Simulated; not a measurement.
# Sb2Ru (Pnnm): equation of state with a fit

Where is the equilibrium volume of Sb2Ru (Pnnm), and how stiff is it? Wanted for Sb2Ru (Pnnm): an equation of state with a fit.

Computed with an electronic-structure code, driven from Python. Level of theory: DFT LDA, plane waves, PAW.

## Step 1: Starting point

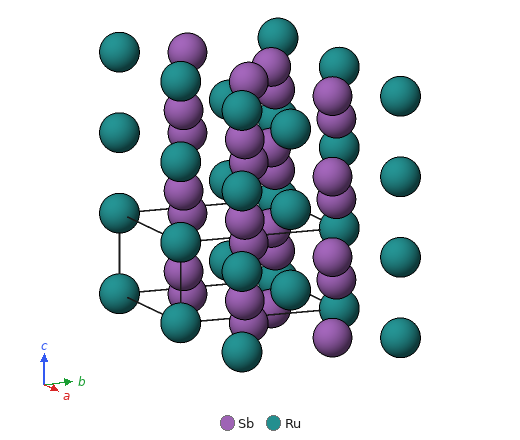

The structure that the script starts from, seen slightly off an axis (antimony purple, ruthenium teal). 2×1×3 cells are drawn. Atoms on cell faces are repeated.

The script holds or builds the structure itself.

## Step 2: The script

run_eos.py

```python
# -*- coding: utf-8 -*-
'''Equation of state of Sb2Ru.'''

import argparse

import dft as az
from ase.eos import EquationOfState
from ase.units import GPa
import numpy as np

parser = argparse.ArgumentParser(description='Equation of state of Sb2Ru.')
parser.add_argument('--filling', required=True, help='how the bands are filled')
parser.add_argument('--width-ev', type=float, default=0.1, help='smearing width (eV)')
parser.add_argument('--scf-tol', type=float, required=True, help='SCF tolerance (eV)')
parser.add_argument('--cutoff', type=float, default=500.0, help='plane-wave cutoff (eV)')
parser.add_argument('--mesh', type=int, nargs=3, default=[5, 4, 9], help='k-point sampling')
args = parser.parse_args()

vectors0 = np.array([
    [5.9514, 0.0, 0.0],
    [0.0, 6.6743, 0.0],
    [0.0, 0.0, 3.179],
])
sites = [
    ('Sb', [0.1812, 0.359, 0.0]),
    ('Sb', [0.8188, 0.641, 0.0]),
    ('Sb', [0.6812, 0.141, 0.5]),
    ('Sb', [0.3188, 0.859, 0.5]),
    ('Ru', [0.0, 0.0, 0.0]),
    ('Ru', [0.5, 0.5, 0.5]),
]


def build(cell):
    crystal = az.Crystal(lattice=az.Lattice.of(cell))
    for symbol, position in sites:
        crystal = crystal.atom(symbol, position)
    return crystal


def main():
    # scale the volume, keep shape and fractions
    volumes, energies = [], []
    for scale in np.linspace(0.92, 1.08, 7):
        cell = vectors0 * scale ** (1 / 3)
        job = (
            build(cell).calculation()
            .functional(az.Functional.LDA)
            .occupations(args.filling, width=args.width_ev)
            .scf(tolerance=args.scf_tol)
            .basis(args.cutoff)
            .kpoints(*args.mesh)
        )
        summary = job.run(threads=1).report
        volumes.append(abs(np.linalg.det(cell)) / len(sites))
        energies.append(summary['free_energy_ev'] / len(sites))
        print(f'V = {volumes[-1]:8.4f} A^3/atom  F = {energies[-1]:.5f} eV/atom')

    eos = EquationOfState(volumes, energies, eos='sj')
    v0, e0, bulk = eos.fit()
    print(f'V0 = {v0:.4f} A^3/atom, E0 = {e0:.5f} eV/atom, B = {bulk / GPa:.1f} GPa')


if __name__ == '__main__':
    main()
```

## Step 3: What the engine is handed

The engine receives this input (first run):

```yaml
crystal:
  lattice:
    - [5.7882651403589, 0.0, 0.0]
    - [0.0, 6.491349602832511, 0.0]
    - [0.0, 0.0, 3.091859878549743]
  atoms:
    - { symbol: Sb, position: [0.1812, 0.359, 0.0] }
    - { symbol: Sb, position: [0.8188, 0.641, 0.0] }
    - { symbol: Sb, position: [0.6812, 0.141, 0.5] }
    - { symbol: Sb, position: [0.3188, 0.859, 0.5] }
    - { symbol: Ru, position: [0.0, 0.0, 0.0] }
    - { symbol: Ru, position: [0.5, 0.5, 0.5] }
basis:
  ecutwfc: 500.0
kpoints:
  mp_grid:
    grid: [5, 4, 9]
hamiltonian:
  xc: lda
scf:
  convergence:
    dr2_threshold: 1.0e-09
  occupations:
    method: fermi_dirac
    width: 0.1
```

## Step 4: Running it

The run is started by

```sh
$ python run_eos.py --filling fermi_dirac --scf-tol 1e-09
```

Output:

```text
V =  19.3621 A^3/atom  F = -6143.53181 eV/atom
V =  19.9233 A^3/atom  F = -6143.55892 eV/atom
V =  20.4845 A^3/atom  F = -6143.56947 eV/atom
V =  21.0457 A^3/atom  F = -6143.56590 eV/atom
V =  21.6070 A^3/atom  F = -6143.55030 eV/atom
V =  22.1682 A^3/atom  F = -6143.52445 eV/atom
V =  22.7294 A^3/atom  F = -6143.48990 eV/atom
V0 = 20.6111 A^3/atom, E0 = -6143.56982 eV/atom, B = 142.5 GPa
```

It took 42 s on 1 thread of AMD EPYC 9R45 (Zen 5), shared host; peak memory 0.67 GiB.

## Step 5: What changed from run to run

The engine's inputs for some of the other runs:

Run 3, against run 1:

```diff
@@ -3,3 +3,3 @@
-    - [5.7882651403589, 0.0, 0.0]
-    - [0.0, 6.491349602832511, 0.0]
-    - [0.0, 0.0, 3.091859878549743]
+    - [5.898021339840957, 0.0, 0.0]
+    - [0.0, 6.61443758250168, 0.0]
+    - [0.0, 0.0, 3.150487253310885]
```

Run 4, against run 1:

```diff
@@ -3,3 +3,3 @@
-    - [5.7882651403589, 0.0, 0.0]
-    - [0.0, 6.491349602832511, 0.0]
-    - [0.0, 0.0, 3.091859878549743]
+    - [5.9514, 0.0, 0.0]
+    - [0.0, 6.6743, 0.0]
+    - [0.0, 0.0, 3.179]
```

Run 7, against run 1:

```diff
@@ -3,3 +3,3 @@
-    - [5.7882651403589, 0.0, 0.0]
-    - [0.0, 6.491349602832511, 0.0]
-    - [0.0, 0.0, 3.091859878549743]
+    - [6.106050509431016, 0.0, 0.0]
+    - [0.0, 6.847735476542566, 0.0]
+    - [0.0, 0.0, 3.2616081206911316]
```

## Step 6: What each run gave

The 7 runs, in the order started:

```
run  volume (Å³/atom)  energy from run 3 (meV/atom)  SCF cycles  CPU time (s)
  1            19.362                         37.65           9           5.8
  2            19.923                         10.55           9           5.8
  3            20.485                          0.00           8           5.7
  4            21.046                          3.57           7           5.3
  5            21.607                         19.17           8           5.8
  6            22.168                         45.01           8           5.9
  7            22.729                         79.57           8             6
```

Energies are free energies F = E - TS of the smeared occupations. 

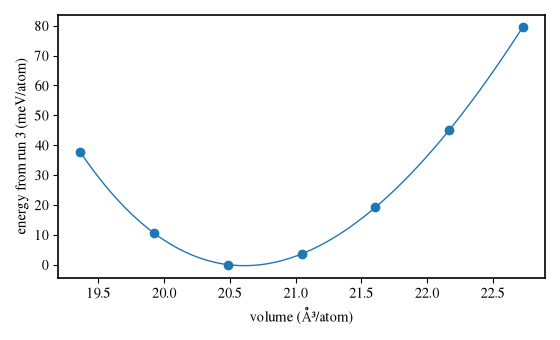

Energy against volume; the line is a third-order Birch-Murnaghan fit.

## Step 7: Outcome

| quantity | value |
| --- | --- |
| runs compared | 7 |
| range of energy | 79.57 meV/atom |
| lowest point, volume (Å³/atom) | 20.485 |
| equilibrium volume (fit) | 20.61 Å³/atom |
| bulk modulus (fit) | 142 GPa |

A third-order Birch-Murnaghan fit through the 7 points (the script's own form differs a little) has its minimum at 20.61 Å³ an atom, 2.1 % below the typed cell, with a bulk modulus of 142 GPa and dB/dP = 4.9. From that minimum the energy rises by 38.0 meV an atom on the compressed side and 79.9 meV on the expanded side. Notes:
- Shape and fractional positions are held along the curve, so the bulk modulus is an upper value where they are free to relax.
